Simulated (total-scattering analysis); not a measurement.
# Structure factor of glassy 53SiO₂–47K₂O (mol %)

The sample is glassy 53SiO₂–47K₂O (mol %) at 300 K, 2400 atoms in a periodic box. The method: classical molecular dynamics, Morse and Coulomb pair potential with partial charges (Pedone, Malavasi, Menziani, Cormack and Segre, J. Phys. Chem. B 110, 11780 (2006)). The density is 2.45 g/cm³. All curves are averages over 8.0 ps. How it was made: 2400 atoms placed at random at 2.36 g/cm³, melted at 3500 K for 8 ps, cooled at 200 K/ps. So fast a quench leaves no time for crystals.

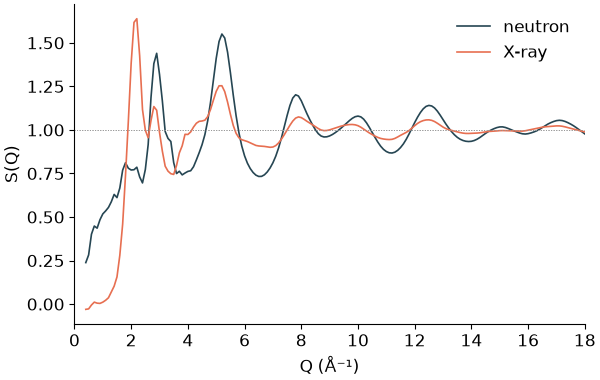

The X-ray curve is highest at Q = 2.16 Å⁻¹ (S ≈ 1.7), the neutron curve at 5.21 Å⁻¹ (S ≈ 1.6). The two differ because they weigh the pairs of atoms differently: K–K counts for 22 % with X-rays (at Q = 0, by the numbers of electrons) and 6 % with neutrons, O–O for 11 % and 37 %. The first clear peak of the X-ray curve, at 2.16 Å⁻¹, stands for a repeat length of 2π/Q = 2.91 Å.

Unless a measurement is named, the values are calculated.

Run time: 3.3 min on 1 thread of Arm Neoverse V1, shared host (LAMMPS, dynamics of 19688 steps in all, K746Si427O1227, 2400 atoms).
